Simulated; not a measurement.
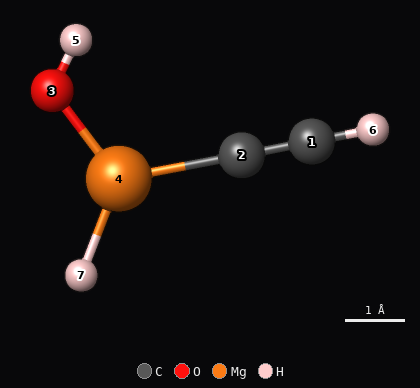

*The input geometry (ball-and-stick view, seen at a tilt; atoms are numbered from 1 in the order of the input). Sticks mark near contacts.*

Bond lengths as drawn: C–C 1.22 Å, C–H 1.07 Å, C–Mg 2.14 Å, H–Mg 1.78 Å, H–O 0.96 Å and Mg–O 1.89 Å.

**Run report: C2H3MgO (charge −1), single-point calculation**

The run: single-point calculation of C2H3MgO, charge −1. Method and program: RKS PBE-D4/def2-TZVPPD.

The geometry comes from this level: PBE0-D4/def2-TZVPD.

### The input
```yaml
crystal:
  periodic: [false, false, false]
  atoms:
    - {symbol: C, position_ang: [1.377094, -0.527584, 1.181692]}
    - {symbol: C, position_ang: [0.614149, -0.290841, 0.256401]}
    - {symbol: O, position_ang: [-2.308541, 1.065869, -0.906923]}
    - {symbol: Mg, position_ang: [-0.733075, 0.131077, -1.356198]}
    - {symbol: H, position_ang: [-2.434550, 1.307239, 0.010465]}
    - {symbol: H, position_ang: [2.044472, -0.735308, 1.987839]}
    - {symbol: H, position_ang: [-0.386716, -0.371374, -3.026026]}
basis:
  gaussian: {orbitals: "def2-TZVPPD.json"}
total_charge: -1
hamiltonian: {xc: pbe, dispersion: d4}
```

Hardware: 2 threads of Arm Neoverse V1, 23 GiB of memory available, shared host.

Launch command:
```bash
dft run in.yaml --threads 2 --pin off --events-out ev --progress --plain --max-ram 4352MiB
```

### The program's output
```
Functional definition: PBE
  name "PBE"
  cite "Perdew, Burke & Ernzerhof, Phys. Rev. Lett. 77, 3865 (1996) doi:10.1103/PhysRevLett.77.3865"
  parent pbe
  parameter kappa = 0.804
  parameter beta = 0.06672455060314922
  exchange = pbe_x(kappa = kappa, mu = beta*pi^2/3)
  correlation = pbe_c(beta = beta)
1017 factors; their error is unknown
mean field evaluation 1: about -9601.3736 eV, gradient 5.3e1 eV
mean field evaluation 2: about -9573.7487 eV, gradient 1.2e2 eV
mean field evaluation 4: about -9607.9628 eV, gradient 7.9e0 eV
mean field evaluation 8: about -9608.1131 eV, gradient 5.8e-2 eV
mean field evaluation 16: about -9608.0936 eV, gradient 7.9e-5 eV
mean field -9608.09361931 eV, -353.0909279099 hartree, gradient 7.9e-5 eV, S^2 0.000000; 0 other end points of the search recorded, 0 dependent functions left out
reference -9608.09368192 eV, -353.0909302109 hartree; 18, 18 occupied and 182, 182 virtual orbitals, 1017 factors
Total energy: -9608.21145390 eV, -353.0952582513 hartree
```

### Key numbers

| quantity | value |
| --- | --- |
| outcome | converged |
| total energy | −9608.2115 eV |
| mean-field energy | −9608.0937 eV |
| dispersion energy | −0.1178 eV |
| SCF solution under orbital rotations | stable |
| wall time | 2.6 s (CPU time 4.9 s) |
| peak memory | 0.22 GiB |
